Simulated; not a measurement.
# Mg₂H (doublet): one geometry, many settings at angle Mg2–Mg1–H3 = 122.5°

Aim: run Mg₂H (doublet) at one geometry under a spread of methods and options, and see what each costs and gives.

The runs use an electronic-structure code, Gaussian basis; the settings change from run to run.

22 further runs of the same task are left out: 12 for a known fault of the program, 8 that didn't finish, 2 set aside as unsound or not needed. Runs told in other sessions of the task aren't counted.

**1. The geometry**

The geometry derives from a PBE0/def2-TZVP stationary point (not a proven minimum). One angle is set to the value named; bond lengths are kept.

3 atoms, charge 0, spin multiplicity 2.

Atoms are counted from 1 here; the program's logs count them from 0.

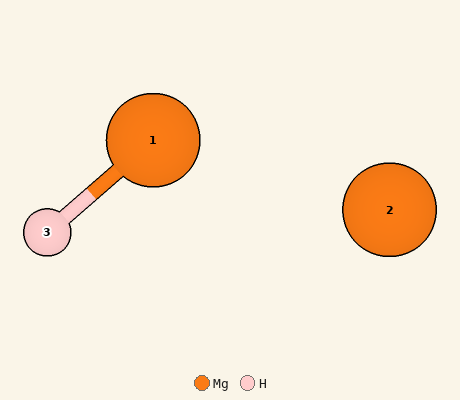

The structure; magnesium orange, hydrogen pink; atoms are numbered from 1 in the order of the file.

As a file:

```
Mg   -0.7352    0.0000    1.2782
Mg    0.7310    0.0000   -1.3943
H     0.0998    0.0000    2.8000
```

**2. CASCI(9,6)/6-31G**

Contents of in.yaml:

```yaml
crystal:
  periodic: [false, false, false]
  atoms:
    - {symbol: Mg, position_ang: [-0.735151, 0.000000, 1.278173]}
    - {symbol: Mg, position_ang: [0.731014, 0.000000, -1.394292]}
    - {symbol: H, position_ang: [0.099775, 0.000000, 2.800043]}
basis:
  gaussian: {orbitals: 6-31G}
magnetization: {spin_polarized: false, initial_magnetization: 1}
correlation: {active_space: {window: {electrons: 9, orbitals: 6}, fixed_orbitals: true}}
```

Launch:

```bash
$ dft run in.yaml --threads 1 --pin off --events-out ev --progress --plain --max-ram 2393MiB
```

Output:

```text
Functional definition: HF
  name "HF"
  cite "Fock, Z. Phys. 61, 126 (1930) doi:10.1007/BF01340294"
  parent pbe
  exchange = exact_x
  correlation = 0
296 factors; integrals over basis functions are off by at most 1.1e-4 eV
mean field evaluation 1: about -10876.3746 eV, gradient 5.0e0 eV
mean field evaluation 2: about -10876.4028 eV, gradient 5.1e0 eV
mean field evaluation 4: about -10876.9113 eV, gradient 5.4e-1 eV
mean field evaluation 8: about -10876.9228 eV, gradient 1.6e-2 eV
mean field evaluation 16: about -10876.8623 eV, gradient 1.9e-1 eV
mean field -10876.92278454 eV, -399.7195396887 hartree, gradient 3.8e-6 eV, S^2 0.750000; 2 other end points of the search recorded, 0 dependent functions left out
reference -10876.92278454 eV, -399.7195396887 hartree; 13, 12 occupied and 15, 16 virtual orbitals, 296 factors
state -10876.99013997 eV, -399.7220149551 hartree
Total energy: -10876.99013997 eV, -399.7220149551 hartree
```

Wall time 0.18 s (1 thread of Arm Neoverse V1, shared host).

From the report: 44 determinants; active occupations 2.00, 2.00, 2.00, 1.99, 1.00, 0.01.

**3. CISD/pcseg-2**

Edit in.yaml of step 2 so:

```diff
@@ -7,4 +7,4 @@
 basis:
-  gaussian: {orbitals: 6-31G}
+  gaussian: {orbitals: pcseg-2}
 magnetization: {spin_polarized: false, initial_magnetization: 1}
-correlation: {active_space: {window: {electrons: 9, orbitals: 6}, fixed_orbitals: true}}
+correlation: {active_space: {ras: {orbitals: [10, 1, 39], electrons: 21, max_holes: 2, max_particles: 2}, fixed_orbitals: true}}
```

The command is unchanged.

Output:

```text
Functional definition: HF
  name "HF"
  cite "Fock, Z. Phys. 61, 126 (1930) doi:10.1007/BF01340294"
  parent pbe
  exchange = exact_x
  correlation = 0
407 factors; integrals over basis functions are off by at most 7.6e-4 eV
mean field evaluation 1: about -10876.9846 eV, gradient 5.9e0 eV
mean field evaluation 2: about -10877.0079 eV, gradient 6.0e0 eV
mean field evaluation 4: about -10877.5686 eV, gradient 6.9e-1 eV
mean field evaluation 8: about -10877.5860 eV, gradient 2.0e-2 eV
mean field evaluation 16: about -10877.1997 eV, gradient 3.0e0 eV
mean field evaluation 32: about -10877.5860 eV, gradient 6.9e-6 eV
mean field -10877.58603006 eV, -399.7439135119 hartree, gradient 6.9e-6 eV, S^2 0.750000; 4 other end points of the search recorded, 0 dependent functions left out
reference -10877.58603006 eV, -399.7439135119 hartree; 13, 12 occupied and 39, 40 virtual orbitals, 407 factors
state -10880.52570508 eV, -399.8519445766 hartree
Total energy: -10880.52570508 eV, -399.8519445766 hartree
```

Run time: 26 s. Hardware: 1 thread of Arm Neoverse V1, shared host.

From the report: 205,278 determinants.

**4. CISDT/6-31G**

Contents of in.yaml:

```yaml
crystal:
  periodic: [false, false, false]
  atoms:
    - {symbol: Mg, position_ang: [-0.735151, 0.000000, 1.278173]}
    - {symbol: Mg, position_ang: [0.731014, 0.000000, -1.394292]}
    - {symbol: H, position_ang: [0.099775, 0.000000, 2.800043]}
basis:
  gaussian: {orbitals: 6-31G}
magnetization: {spin_polarized: false, initial_magnetization: 1}
correlation: {active_space: {ras: {orbitals: [2, 1, 15], electrons: 5, max_holes: 3, max_particles: 3}, fixed_orbitals: true}}
output: {forces: true}
```

The command is unchanged.

Output:

```text
Functional definition: HF
  name "HF"
  cite "Fock, Z. Phys. 61, 126 (1930) doi:10.1007/BF01340294"
  parent pbe
  exchange = exact_x
  correlation = 0
296 factors; integrals over basis functions are off by at most 1.1e-4 eV
mean field evaluation 1: about -10876.3746 eV, gradient 5.0e0 eV
mean field evaluation 2: about -10876.4028 eV, gradient 5.1e0 eV
mean field evaluation 4: about -10876.9113 eV, gradient 5.4e-1 eV
mean field evaluation 8: about -10876.9228 eV, gradient 1.6e-2 eV
mean field evaluation 16: about -10876.8623 eV, gradient 1.9e-1 eV
mean field -10876.92278454 eV, -399.7195396887 hartree, gradient 3.8e-6 eV, S^2 0.750000; 2 other end points of the search recorded, 0 dependent functions left out
reference -10876.92278454 eV, -399.7195396887 hartree; 13, 12 occupied and 15, 16 virtual orbitals, 296 factors
state -10878.55220926 eV, -399.7794199427 hartree
the calculation of the forces begins
Total energy: -10878.55220926 eV, -399.7794199427 hartree
Atom 0 at    -0.735151     0.000000     1.278173 Å, force    -0.238477    -0.000000    -0.126600 eV/Å
Atom 1 at     0.731014     0.000000    -1.394292 Å, force     0.104665     0.000000    -0.287959 eV/Å
Atom 2 at     0.099775     0.000000     2.800043 Å, force     0.133813     0.000000     0.414559 eV/Å
Dipole moment:    -0.133434    -0.000000    -0.388910 e Å
```

Wall time 0.69 s (1 thread of Arm Neoverse V1, shared host).

From the report: 11,988 determinants.

**5. CCSDT(Q)/STO-3G**

Contents of in.yaml:

```yaml
crystal:
  periodic: [false, false, false]
  atoms:
    - {symbol: Mg, position_ang: [-0.735151, 0.000000, 1.278173]}
    - {symbol: Mg, position_ang: [0.731014, 0.000000, -1.394292]}
    - {symbol: H, position_ang: [0.099775, 0.000000, 2.800043]}
basis:
  gaussian: {orbitals: STO-3G}
magnetization: {spin_polarized: false, initial_magnetization: 1}
hamiltonian: {xc: {name: PBE}, pseudopotentials: {relativity: none}}
correlation: {method: ccsdt_q, electrons: valence}
accuracy: high
scf: {omitted_lower_state_checks: [cluster_reference]}
```

Launched as before.

Output:

```text
Functional definition: PBE
  name "PBE"
  cite "Perdew, Burke & Ernzerhof, Phys. Rev. Lett. 77, 3865 (1996) doi:10.1103/PhysRevLett.77.3865"
  parent pbe
  parameter kappa = 0.804
  parameter beta = 0.06672455060314922
  exchange = pbe_x(kappa = kappa, mu = beta*pi^2/3)
  correlation = pbe_c(beta = beta)
these checks for a lower state are left out or cut short: cluster_reference
301 factors; integrals over basis functions are off by at most 7.4e-9 eV
mean field evaluation 1: about -10753.2996 eV, gradient 1.6e1 eV
mean field evaluation 2: about -10753.2908 eV, gradient 1.6e1 eV
mean field evaluation 4: about -10754.7675 eV, gradient 3.4e0 eV
mean field evaluation 8: about -10754.9051 eV, gradient 4.7e-2 eV
mean field evaluation 16: about -10754.9051 eV, gradient 3.1e-6 eV
mean field -10754.90508518 eV, -395.2354719440 hartree, gradient 4.3e-8 eV, S^2 0.750000; 0 other end points of the search recorded, 0 dependent functions left out
2 core orbitals not correlated: weight in the atoms' cores, before any rotation towards them, 1.000 or more for the frozen orbitals, at most 0.000 for the correlated occupied ones
reference -10736.64384742 eV, -394.5643838342 hartree; 11, 10 occupied and 6, 7 virtual orbitals, 301 factors
second order -2.12541325 eV of doubles, -0.49387816 eV of singles
cycle   1  -2.78699006 eV  change   -1.8e-1 eV  update   7.5e-2
cycle   2  -3.11931870 eV  change   -3.3e-1 eV  update   3.8e-2
cycle   3  -3.14357516 eV  change   -2.4e-2 eV  update   1.5e-2
cycle   4  -3.15223726 eV  change   -8.7e-3 eV  update   6.7e-3
cycle   5  -3.15627178 eV  change   -4.0e-3 eV  update   2.4e-3
cycle   6  -3.15618645 eV  change    8.5e-5 eV  update   1.0e-3
cycle   7  -3.15585769 eV  change    3.3e-4 eV  update   4.2e-4
cycle   8  -3.15589683 eV  change   -3.9e-5 eV  update   2.3e-4
cycle   9  -3.15597248 eV  change   -7.6e-5 eV  update   1.2e-4
cycle  10  -3.15589284 eV  change    8.0e-5 eV  update   4.2e-5
cycle  11  -3.15588612 eV  change    6.7e-6 eV  update   1.7e-5
cycle  12  -3.15587452 eV  change    1.2e-5 eV  update   7.5e-6
cycle  13  -3.15588300 eV  change   -8.5e-6 eV  update   2.9e-6
cycle  14  -3.15588147 eV  change    1.5e-6 eV  update   9.3e-7
cycle  15  -3.15588219 eV  change   -7.2e-7 eV  update   4.0e-7
cycle  16  -3.15588168 eV  change    5.1e-7 eV  update   1.8e-7
cycle  17  -3.15588157 eV  change    1.1e-7 eV  update   1.1e-7
cycle  18  -3.15588161 eV  change   -3.2e-8 eV  update   5.9e-8
cycle  19  -3.15588162 eV  change   -1.4e-8 eV  update   3.2e-8
cycle  20  -3.15588158 eV  change    3.6e-8 eV  update   3.0e-8
cycle  21  -3.15588155 eV  change    3.1e-8 eV  update   1.2e-8
cycle  22  -3.15588155 eV  change    2.1e-9 eV  update   5.9e-9
cycle  23  -3.15588155 eV  change    2.2e-9 eV  update   2.8e-9
cycle  24  -3.15588155 eV  change   -2.3e-9 eV  update   1.1e-9
cycle  25  -3.15588155 eV  change  -2.2e-10 eV  update  4.1e-10
perturbative correction -0.00257815 eV, -0.0000947454 hartree
Total energy: -10739.80230713 eV, -394.6804550875 hartree
Checks for a lower state left out: cluster_reference
```

Wall time 13 s (1 thread of Arm Neoverse V1, shared host); peak memory 0.45 GiB.

From the report: correlation -3.1585 eV; T1 0.028; largest double amplitude 0.09. The orbitals are Kohn-Sham ones, so correlation energy and T1 don't compare with those on Hartree-Fock orbitals.

**6. BCCD on UHF/cc-pVDZ**

Contents of in.yaml:

```yaml
crystal:
  periodic: [false, false, false]
  atoms:
    - {symbol: Mg, position_ang: [-0.735151, 0.000000, 1.278173]}
    - {symbol: Mg, position_ang: [0.731014, 0.000000, -1.394292]}
    - {symbol: H, position_ang: [0.099775, 0.000000, 2.800043]}
basis:
  gaussian: {orbitals: cc-pVDZ}
magnetization: {spin_polarized: true, initial_magnetization: 1}
correlation: {method: bccd, electrons: all}
accuracy: high
scf: {lower_state_search: off}
output: {forces: true}
```

The command is unchanged.

Output:

```text
Functional definition: HF
  name "HF"
  cite "Fock, Z. Phys. 61, 126 (1930) doi:10.1007/BF01340294"
  parent pbe
  exchange = exact_x
  correlation = 0
these checks for a lower state are left out or cut short: starts, cluster_reference, orbital_swaps, neighbouring_geometries, increment
836 factors; integrals over basis functions are off by at most 3.1e-9 eV
mean field evaluation 1: about -10877.1680 eV, gradient 5.0e0 eV
mean field evaluation 2: about -10877.2072 eV, gradient 5.0e0 eV
mean field evaluation 4: about -10877.8939 eV, gradient 1.0e0 eV
mean field evaluation 8: about -10877.9926 eV, gradient 1.5e-1 eV
mean field evaluation 16: about -10877.9958 eV, gradient 2.0e-8 eV
mean field -10877.99580079 eV, -399.7589723085 hartree, gradient 2.8e-8 eV, S^2 0.887522; 0 other end points of the search recorded, 0 dependent functions left out
reference -10877.99580079 eV, -399.7589723085 hartree; 13, 12 occupied and 28, 29 virtual orbitals, 836 factors
second order -1.50786141 eV of doubles, -0.00000000 eV of singles
cycle   1  -1.87264305 eV  change   -3.6e-1 eV  update   7.7e-2
cycle   2  -2.10899021 eV  change   -2.4e-1 eV  update   4.6e-2
cycle   3  -2.13366813 eV  change   -2.5e-2 eV  update   2.4e-2
cycle   4  -2.14271317 eV  change   -9.0e-3 eV  update   1.1e-2
cycle   5  -2.14374317 eV  change   -1.0e-3 eV  update   5.8e-3
cycle   6  -2.14221197 eV  change    1.5e-3 eV  update   2.8e-3
cycle   7  -2.14322091 eV  change   -1.0e-3 eV  update   1.7e-3
cycle   8  -2.14344588 eV  change   -2.2e-4 eV  update   1.1e-3
cycle   9  -2.14294308 eV  change    5.0e-4 eV  update   5.7e-4
cycle  10  -2.14322983 eV  change   -2.9e-4 eV  update   3.3e-4
cycle  11  -2.14326628 eV  change   -3.6e-5 eV  update   1.9e-4
cycle  12  -2.14324166 eV  change    2.5e-5 eV  update   9.0e-5
cycle  13  -2.14319095 eV  change    5.1e-5 eV  update   4.3e-5
cycle  14  -2.14317029 eV  change    2.1e-5 eV  update   1.7e-5
cycle  15  -2.14317335 eV  change   -3.1e-6 eV  update   8.4e-6
cycle  16  -2.14317448 eV  change   -1.1e-6 eV  update   4.4e-6
cycle  17  -2.14317471 eV  change   -2.3e-7 eV  update   2.4e-6
cycle  18  -2.14317423 eV  change    4.7e-7 eV  update   1.2e-6
cycle  19  -2.14317396 eV  change    2.7e-7 eV  update   6.4e-7
cycle  20  -2.14317396 eV  change   -1.1e-9 eV  update   3.7e-7
cycle  21  -2.14317403 eV  change   -6.6e-8 eV  update   2.2e-7
cycle  22  -2.14317406 eV  change   -3.0e-8 eV  update   1.5e-7
cycle  23  -2.14317406 eV  change    2.4e-9 eV  update   1.0e-7
cycle  24  -2.14317406 eV  change  -9.3e-10 eV  update   7.0e-8
cycle  25  -2.14317407 eV  change   -7.4e-9 eV  update   5.1e-8
cycle  26  -2.14317408 eV  change   -1.3e-8 eV  update   3.8e-8
cycle  27  -2.14317411 eV  change   -3.6e-8 eV  update   9.0e-8
cycle  28  -2.14317416 eV  change   -4.2e-8 eV  update   4.3e-8
cycle  29  -2.14317416 eV  change   -7.5e-9 eV  update   1.7e-8
cycle  30  -2.14317416 eV  change   2.5e-10 eV  update   7.7e-9
cycle  31  -2.14317416 eV  change   4.8e-10 eV  update   3.9e-9
cycle  32  -2.14317416 eV  change   3.9e-10 eV  update   2.3e-9
the calculation of the forces begins
Total energy: -10880.13897495 eV, -399.8377325063 hartree
Atom 0 at    -0.735151     0.000000     1.278173 Å, force     0.111583     0.000000     0.008132 eV/Å
Atom 1 at     0.731014     0.000000    -1.394292 Å, force    -0.020599    -0.000000    -0.121387 eV/Å
Atom 2 at     0.099775     0.000000     2.800043 Å, force    -0.090983    -0.000000     0.113255 eV/Å
Dipole moment:    -0.183031    -0.000000    -0.421681 e Å
Checks for a lower state left out: starts, cluster_reference, orbital_swaps, neighbouring_geometries, increment
```

It took 29 s on 1 thread of Arm Neoverse V1, shared host; peak memory 0.36 GiB.

From the report: ⟨S²⟩ of the determinant 0.888 (pure doublet: 0.75); correlation -2.1432 eV; largest double amplitude 0.08.

**7. All runs side by side**

```csv
level,correlated,functions,energy (eV),time
"CASCI(9,6)/6-31G",,28,-10876.9901,0.18 s
CISD/pcseg-2,valence,52,-10880.5257,26 s
CISDT/6-31G,outside noble gas,28,-10878.5522,0.69 s
CCSDT(Q)/STO-3G (on PBE orbitals),valence,19,-10739.8023,13 s
BCCD on UHF/cc-pVDZ,all,41,-10880.1390,29 s
```

**8. Outcome**

| quantity | value |
| --- | --- |
| runs | 5 |
| quickest | CASCI(9,6)/6-31G, 0.18 s |
| slowest | BCCD on UHF/cc-pVDZ, 29 s |

What this shows: Total energies in different bases, with other cores or another treatment of relativity can't be set against each other. BCCD on UHF/cc-pVDZ took 158 times as long as CASCI(9,6)/6-31G; the jobs differ in more than the method.
